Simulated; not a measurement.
# Single-point calculation of CH4AlSi

System: CH4AlSi, multiplicity 2.
Method: UKS PBE-D4/def2-TZVPP.

The geometry is a minimum found at another level. The geometry comes from this level: PBE0-D4/def2-TZVP.

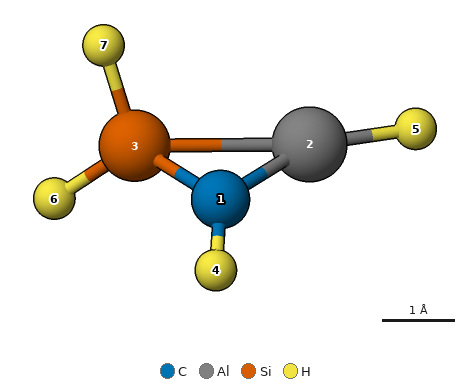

The structure (ball-and-stick view, seen at a tilt; atoms are numbered from 1 in the order of the input). Sticks mark near contacts. Bond lengths as drawn: Al–C 1.86 Å, Al–H 1.58 Å, Al–Si 2.45 Å, C–H 1.09 Å, C–Si 1.79 Å and H–Si 1.49 Å.

### Results in brief

| quantity | value |
| --- | --- |
| outcome | converged |
| total energy | −15565.3153 eV |
| mean-field energy | −15565.1819 eV |
| dispersion energy | −0.1335 eV |
| ⟨S²⟩ | 0.755 |
| SCF solution under orbital rotations | stable |
| hardware | 2 threads of Arm Neoverse V2, 23 GiB of memory available, shared host |
| wall time | 3.4 s (CPU time 6.5 s) |
| peak memory | 0.21 GiB |

### The input
```yaml
crystal:
  periodic: [false, false, false]
  atoms:
    - {symbol: C, position_ang: [-0.852112, -0.386987, -0.414727]}
    - {symbol: Al, position_ang: [0.845828, -0.313194, -1.167062]}
    - {symbol: Si, position_ang: [-0.050609, 0.320833, 1.024738]}
    - {symbol: H, position_ang: [-1.830618, -0.114153, -0.802872]}
    - {symbol: H, position_ang: [1.823846, -0.477657, -2.394390]}
    - {symbol: H, position_ang: [-0.526194, 1.548092, 1.726475]}
    - {symbol: H, position_ang: [0.589839, -0.576934, 2.027839]}
basis:
  gaussian: {orbitals: def2-TZVPP}
magnetization: {spin_polarized: true, initial_magnetization: 1}
hamiltonian: {xc: pbe, dispersion: d4}
```

Launched with:
```bash
dft run in.yaml --threads 2 --pin off --events-out ev --progress --plain --max-ram 4352MiB
```

### Output
```
Functional definition: PBE
  name "PBE"
  cite "Perdew, Burke & Ernzerhof, Phys. Rev. Lett. 77, 3865 (1996) doi:10.1103/PhysRevLett.77.3865"
  parent pbe
  parameter kappa = 0.804
  parameter beta = 0.06672455060314922
  exchange = pbe_x(kappa = kappa, mu = beta*pi^2/3)
  correlation = pbe_c(beta = beta)
973 factors; their error is unknown
mean field evaluation 1: about -15548.6045 eV, gradient 5.7e1 eV
mean field evaluation 2: about -15440.6485 eV, gradient 1.1e2 eV
mean field evaluation 4: about -15564.2383 eV, gradient 1.1e1 eV
mean field evaluation 8: about -15565.2052 eV, gradient 2.0e-1 eV
mean field evaluation 16: about -15565.1818 eV, gradient 3.1e-3 eV
mean field -15565.18183655 eV, -572.0098820342 hartree, gradient 5.9e-5 eV, S^2 0.754792; 0 other end points of the search recorded, 0 dependent functions left out
reference -15565.18187996 eV, -572.0098836292 hartree; 19, 18 occupied and 152, 153 virtual orbitals, 973 factors
Total energy: -15565.31533823 eV, -572.0147881305 hartree
```
